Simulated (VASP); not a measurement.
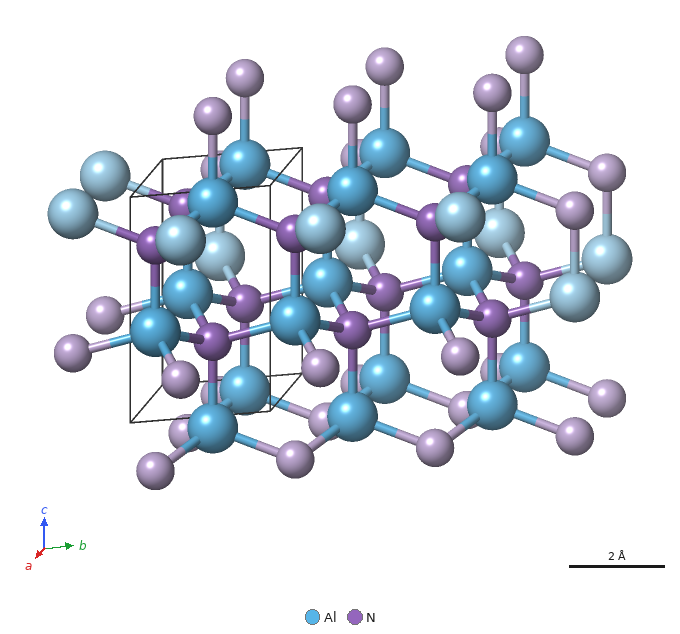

Figure 1. The structure as given in the input (ball-and-stick view of the cell of the calculation, repeated 2 × 3 × 1, seen slightly off an axis; neighbours outside the cell are drawn fainter). An atom can appear more than once, as a periodic image. Near neighbours in the periodic cell (some may lie outside the picture): Al has 4 N at 1.87 to 1.89 Å; N has 4 Al at 1.87 to 1.89 Å.

Born-charge calculation of AlN (part 1 of 2)

- system: AlN (P6₃mc, 4 atoms in the cell)
- method: Kohn-Sham DFT of a periodic cell, PBE, VASP PAW PBE potentials, recommended, no spin polarisation (VASP 6.6.1)

The structure derives from an entry of the Crystallography Open Database.

## INCAR
```
SYSTEM = AlN
ALGO = Normal
EDIFF = 1E-8
ENCUT = 350
GGA = PE
IBRION = 8
ISIF = 2
ISMEAR = 0
KPAR = 4
LASPH = .TRUE.
LCHARG = .FALSE.
LEPSILON = .TRUE.
LREAL = .FALSE.
LWAVE = .FALSE.
NELM = 60
NSW = 1
PREC = Accurate
SIGMA = 0.02
```

## KPOINTS
```
k-points
0
G
  12 12 6
  0 0 0
```

## POSCAR
```
AlN                                     
1.0
    3.0849827591     -0.0000000000      0.0000000000
   -1.5424913795      2.6716734376     -0.0000000000
    0.0000000000     -0.0000000000      4.9313814755
  Al              N             
     2     2
Direct
     0.3333333300000021    0.6666666699999979    0.9987774746406901
     0.6666666699999979    0.3333333300000021    0.4987774746406901
     0.3333333300000021    0.6666666699999979    0.3812225253593125
     0.6666666699999979    0.3333333300000021    0.8812225253593124
```

Command:
```bash
cat potpaw_PBE.64/Al/POTCAR potpaw_PBE.64/N/POTCAR > POTCAR
mpirun -np 4 vasp_std > vasp.out
```

## OSZICAR
```
N       E                     dE             d eps       ncg     rms          rms(c)
DAV:   1     0.332673692050E+02    0.33267E+02   -0.61020E+03  1840   0.864E+02
DAV:   2    -0.316715906986E+02   -0.64939E+02   -0.59997E+02  2604   0.184E+02
DAV:   3    -0.343457528664E+02   -0.26742E+01   -0.26645E+01  2392   0.406E+01
DAV:   4    -0.343634122721E+02   -0.17659E-01   -0.17658E-01  2004   0.382E+00
DAV:   5    -0.343636484580E+02   -0.23619E-03   -0.23618E-03  2360   0.443E-01    0.121E+01
DAV:   6    -0.297053497289E+02    0.46583E+01   -0.16118E+01  2148   0.297E+01    0.452E+00
DAV:   7    -0.296989842168E+02    0.63655E-02   -0.57217E-01  2100   0.566E+00    0.313E+00
DAV:   8    -0.296934874166E+02    0.54968E-02   -0.70512E-02  1988   0.267E+00    0.542E-01
DAV:   9    -0.296888472313E+02    0.46402E-02   -0.17566E-02  2268   0.974E-01    0.247E-01
DAV:  10    -0.296893407245E+02   -0.49349E-03   -0.21282E-03  2176   0.346E-01    0.139E-01
[... 132 further cycles ...]
RMM:   3    -0.248762739296E+00   -0.40706E-03   -0.26178E-03  3948   0.300E-01    0.870E-02
RMM:   4    -0.250201018260E+00   -0.14383E-02   -0.11714E-03  4083   0.193E-01    0.244E-02
RMM:   5    -0.250424376962E+00   -0.22336E-03   -0.53768E-05  4055   0.394E-02    0.710E-03
RMM:   6    -0.250524167870E+00   -0.99791E-04   -0.31355E-06  4309   0.898E-03    0.236E-03
RMM:   7    -0.250514802889E+00    0.93650E-05   -0.10427E-06  4086   0.365E-03    0.502E-04
RMM:   8    -0.250518432450E+00   -0.36296E-05   -0.10198E-06  4394   0.761E-04    0.242E-04
RMM:   9    -0.250518042914E+00    0.38954E-06   -0.36424E-07  4268   0.373E-04    0.212E-05
RMM:  10    -0.250518082125E+00   -0.39211E-07   -0.27015E-07  4429   0.532E-05    0.127E-05
RMM:  11    -0.250518126241E+00   -0.44116E-07   -0.21307E-08  4372   0.260E-05    0.478E-06
RMM:  12    -0.250518123770E+00    0.24718E-08   -0.44091E-09  4319   0.154E-05    0.783E-07
 Linear response finished
```

## Parts of OUTCAR
```
SYSTEM = AlN
   EDIFF = 1E-8
   ENCUT = 350
   GGA = PE
   IBRION = 8
   ISIF = 2
   ISMEAR = 0
   LASPH = .TRUE.
   LEPSILON = .TRUE.
   LREAL = .FALSE.
   NELM = 60
   NSW = 1
   PREC = Accurate

 ion  position               nearest neighbor table
   1  0.333  0.667  0.999-   4 1.87   4 1.87   4 1.87   3 1.89   2 3.04   2 3.04   2 3.04   2 3.04
                             2 3.04   2 3.04
   2  0.667  0.333  0.499-   3 1.87   3 1.87   3 1.87   4 1.89   1 3.04   1 3.04   1 3.04   1 3.04
                             1 3.04   1 3.04
   3  0.333  0.667  0.381-   2 1.87   2 1.87   2 1.87   1 1.89
   4  0.667  0.333  0.881-   1 1.87   1 1.87   1 1.87   2 1.89

  LATTYP: Found a hexagonal cell.
 ALAT       =     3.0849827591
 C/A-ratio  =     1.5985118429

  Lattice vectors:

 A1 = (   3.0849827591,   0.0000000000,   0.0000000000)
 A2 = (  -1.5424913795,   2.6716734376,   0.0000000000)
 A3 = (   0.0000000000,   0.0000000000,   4.9313814755)

Analysis of symmetry for initial positions (statically):
=====================================================================
 Subroutine PRICEL returns:
 Original cell was already a primitive cell.

 Routine SETGRP: Setting up the symmetry group for a
 hexagonal supercell.

 Subroutine GETGRP returns: Found 12 space group operations
 (whereof  6 operations were pure point group operations)
 out of a pool of 24 trial point group operations.

The static configuration has the point symmetry C_3v.
 The point group associated with its full space group is C_6v.

Analysis of symmetry for dynamics (positions and initial velocities):
=====================================================================
 Subroutine PRICEL returns:
 Original cell was already a primitive cell.

 Routine SETGRP: Setting up the symmetry group for a
 hexagonal supercell.

 Subroutine GETGRP returns: Found 12 space group operations
 (whereof  6 operations were pure point group operations)
 out of a pool of 24 trial point group operations.

The dynamic configuration has the point symmetry C_3v.
 The point group associated with its full space group is C_6v.

 Subroutine INISYM returns: Found 12 space group operations
 (whereof  6 operations are pure point group operations),
 and found     1 'primitive' translations

----------------------------------------------------------------------------------------

                                     Primitive cell

  volume of cell :      40.6448

  direct lattice vectors                    reciprocal lattice vectors
     3.084982759  0.000000000  0.000000000     0.324150920  0.187148621  0.000000000
    -1.542491379  2.671673438  0.000000000     0.000000000  0.374297242  0.000000000
     0.000000000  0.000000000  4.931381476     0.000000000  0.000000000  0.202782933

  length of vectors
     3.084982759  3.084982757  4.931381476     0.374297242  0.374297242  0.202782933

  position of ions in fractional coordinates (direct lattice)
     0.333333330  0.666666670  0.998777475
     0.666666670  0.333333330  0.498777475
     0.333333330  0.666666670  0.381222525
     0.666666670  0.333333330  0.881222525

  ion indices of the primitive-cell ions
   primitive index   ion index
                 1           1
                 2           2
                 3           3
                 4           4

----------------------------------------------------------------------------------------

 KPOINTS: k-points

Automatic generation of k-mesh.
 Grid dimensions read from file:
 generate k-points for:   12   12    6

 Generating k-lattice:

  Cartesian coordinates                     Fractional coordinates (reciprocal lattice)
     0.027012577  0.015595718  0.000000000     0.083333333  0.000000000  0.000000000
     0.000000000  0.031191437  0.000000000     0.000000000  0.083333333  0.000000000
     0.000000000  0.000000000  0.033797156     0.000000000  0.000000000  0.166666667

  Length of vectors
     0.031191437  0.031191437  0.033797156

  Shift w.r.t. Gamma in fractional coordinates (k-lattice)
     0.000000000  0.000000000  0.000000000

 Subroutine IBZKPT returns following result:
 ===========================================

 Found     76 irreducible k-points:

 Following reciprocal coordinates:
            Coordinates               Weight
  0.000000  0.000000  0.000000      1.000000
  0.083333  0.000000  0.000000      6.000000
  0.166667  0.000000  0.000000      6.000000
  0.250000  0.000000  0.000000      6.000000
  0.333333  0.000000  0.000000      6.000000
  0.416667  0.000000  0.000000      6.000000
  0.500000  0.000000  0.000000      3.000000
  0.083333  0.083333  0.000000      6.000000
  0.166667  0.083333  0.000000     12.000000
  0.250000  0.083333  0.000000     12.000000
  0.333333  0.083333  0.000000     12.000000
  0.416667  0.083333  0.000000     12.000000
  0.166667  0.166667  0.000000      6.000000
  0.250000  0.166667  0.000000     12.000000
  0.333333  0.166667  0.000000     12.000000
  0.416667  0.166667  0.000000      6.000000
  0.250000  0.250000  0.000000      6.000000
  0.333333  0.250000  0.000000     12.000000
  0.333333  0.333333  0.000000      2.000000
  0.000000  0.000000  0.166667      2.000000
  0.083333  0.000000  0.166667     12.000000
  0.166667  0.000000  0.166667     12.000000
  0.250000  0.000000  0.166667     12.000000
  0.333333  0.000000  0.166667     12.000000
 [... further k-points ...]
   k-points           NKPTS =     76   k-points in BZ     NKDIM =     76   number of bands    NBANDS=     12
   number of dos      NEDOS =    301   number of ions     NIONS =      4
   total plane-waves  NPLWV =  12000
   dimension x,y,z NGX =    20 NGY =   20 NGZ =   30
   dimension x,y,z NGXF=    40 NGYF=   40 NGZF=   60
   ions per type =               2   2
   NGX,Y,Z   is equivalent  to a cutoff of  10.78, 10.78, 10.11 a.u.
   NGXF,Y,Z  is equivalent  to a cutoff of  21.56, 21.56, 20.23 a.u.
 SYSTEM =  AlN
   PREC   = accura    normal or accurate (medium, high low for compatibility)
   ISTART =      0    job   : 0-new  1-cont  2-samecut
   ICHARG =      2    charge: 1-file 2-atom 10-const
   ISPIN  =      1    spin polarized calculation?
   LNONCOLLINEAR =      F non collinear calculations
   LSORBIT =      F    spin-orbit coupling
   LASPH  =      T    aspherical Exc in radial PAW
   ENCUT  =  350.0 eV  25.72 Ry    5.07 a.u.   4.71  4.71  7.52*2*pi/ulx,y,z
   NELM   =     60;   NELMIN=  2; NELMDL= -5     # of ELM steps
   EDIFF  = 0.1E-07   stopping-criterion for ELM
   LREAL  =      F    real-space projection
   EDIFFG = 0.1E-06   stopping-criterion for IOM
   NSW    =      1    number of steps for IOM
   IBRION =      8    ionic relax: 0-MD 1-quasi-New 2-CG
   NFREE  =      0    steps in history (QN), initial steepest desc. (CG)
   ISIF   =      2    stress and relaxation
   ISYM   =      2    0-nonsym 1-usesym 2-fastsym
   POTIM  = 0.5000    time-step for ionic-motion
   TEBEG  =    0.0;   TEEND  =   0.0 temperature during run
   PSTRESS=    0.0 pullay stress
   NELECT =      16.0000    total number of electrons
   NUPDOWN=      -1.0000    fix difference up-down
   EMIN   =  10.00;   EMAX   =-10.00  energy-range for DOS
   EFERMI =   0.00;   METHOD = LEGACY
   ISMEAR =     0;   SIGMA  =   0.02  broadening in eV -4-tet -1-fermi 0-gaus
   EFERMI_NEDOS =   21; number of points for ismear=-14 and -15
   IALGO  =     38    algorithm
   IMIX   =      4    mixing-type and parameters
     AMIX     =   0.40;   BMIX     =  1.00
     AMIX_MAG =   1.60;   BMIX_MAG =  1.00
  volume/ion in A,a.u.               =      10.16        68.57
  Fermi-wavevector in a.u.,A,eV,Ry     =   1.199812  2.267316 19.586256  1.439549
  Thomas-Fermi vector in A             =   2.335665
   LORBIT       =      0    0 simple, 1 ext, 2 COOP (PROOUT), +10 PAW based schemes
   GGA     = PE    functional components
   LHFCALC =     F    Hartree Fock is set to
   AEXX    =    0.0000 exact exchange contribution
   IVDW    =     0    specifies the selected vdW correction
   LEPSILON=     T    determine dielectric tensor
   LRPA    =     F    only Hartree local field effects (RPA)
 non-spin polarized calculation
 Gauss-broadening in eV      SIGMA  =   0.02
  energy-cutoff  :      350.00
  volume of cell :       40.64
 maximum number of plane-waves:       628
 NGX is ok and might be reduce to    20
   NGX =  9   NGY =  9   NGZ = 15

--------------------------------------- Ionic step        1  -------------------------------------------

 number of electron      16.0000001 magnetization

 E-fermi :   6.5983     XC(G=0): -11.0313     alpha+bet :-16.3536

 val. band max:        6.4450694494   @ k =   0.0000   0.0000   0.0000
 cond. band min:      10.8523294182   @ k =   0.0000   0.0000   0.0000
 fundamental gap:      4.4072599688
 Fermi energy:         6.5982962024

 k-point     1 :       0.0000    0.0000    0.0000
  band No.  band energies     occupation
      1      -8.9622      2.00000
      2      -6.7323      2.00000
      3       0.3157      2.00000
      4       5.5369      2.00000
      5       5.5369      2.00000
      6       6.1986      2.00000
      7       6.1986      2.00000
      8       6.4451      2.00000
      9      10.8523      0.00000
     10      13.3026      0.00000
     11      17.3548      0.00000
     12      17.7611      0.00000

 k-point     2 :       0.0833    0.0000    0.0000
  band No.  band energies     occupation
      1      -8.8711      2.00000
      2      -6.6805      2.00000
      3       0.4241      2.00000
      4       5.1203      2.00000
      5       5.4216      2.00000
      6       5.7895      2.00000
      7       6.1904      2.00000
      8       6.4020      2.00000
      9      11.2703      0.00000
     10      13.6755      0.00000
     11      16.9532      0.00000
     12      17.1373      0.00000

 k-point     3 :       0.1667    0.0000    0.0000
  band No.  band energies     occupation
      1      -8.6056      2.00000
      2      -6.5394      2.00000
      3       0.7422      2.00000
      4       4.0972      2.00000
      5       4.9103      2.00000
      6       5.1377      2.00000
      7       6.1296      2.00000
      8       6.2648      2.00000
      9      12.1278      0.00000
     10      14.3613      0.00000
     11      15.7953      0.00000
     12      16.4066      0.00000

 k-point     4 :       0.2500    0.0000    0.0000
  band No.  band energies     occupation
      1      -8.1917      2.00000
      2      -6.3529      2.00000
      3       1.2480      2.00000
      4       2.9015      2.00000
      5       3.9340      2.00000
      6       4.8136      2.00000
      7       5.9904      2.00000
      8       6.0075      2.00000
      9      12.8125      0.00000
     10      14.1762      0.00000
     11      14.7017      0.00000
     12      16.7204      0.00000

 k-point     5 :       0.3333    0.0000    0.0000
  band No.  band energies     occupation
      1      -7.6828      2.00000
      2      -6.1987      2.00000
      3       1.8445      2.00000
      4       1.9011      2.00000
      5       3.0548      2.00000
      6       4.5338      2.00000
      7       5.5442      2.00000
      8       5.8712      2.00000
      9      12.7913      0.00000
     10      13.2275      0.00000
     11      14.6191      0.00000
     12      17.0102      0.00000

 [... the levels of 18 k-points are left out ...]

 k-point    24 :       0.3333    0.0000    0.1667
  band No.  band energies     occupation
      1      -7.5975      2.00000
      2      -6.3156      2.00000
      3       1.4197      2.00000
      4       2.4211      2.00000
      5       3.0313      2.00000
      6       4.6080      2.00000
      7       5.6281      2.00000
      8       5.7635      2.00000
      9      12.4046      0.00000
     10      13.2023      0.00000
     11      15.1601      0.00000
     12      16.8433      0.00000

 [... further k-points ...]

  FORCE on cell =-STRESS in cart. coord.  units (eV):
  Direction    XX          YY          ZZ          XY          YZ          ZX
  --------------------------------------------------------------------------------------
  -------------------------------------------------------------------------------------
  Total       -0.0275345     -0.0275345     -0.0363079     -0.0000000      0.0000000      0.0000000
  in kB       -1.0853846     -1.0853846     -1.4312225     -0.0000000      0.0000000      0.0000000
  external PRESSURE =      -1.2006639 kB  Pullay stress =       0.0000000 kB

 VOLUME and BASIS-vectors are now :
```

The VASP run behind this (4 atoms in its input) took 4.4 min of wall time on 4 MPI ranks of AMD EPYC 7R43 (Zen 3). The host was shared, so the time is rough.
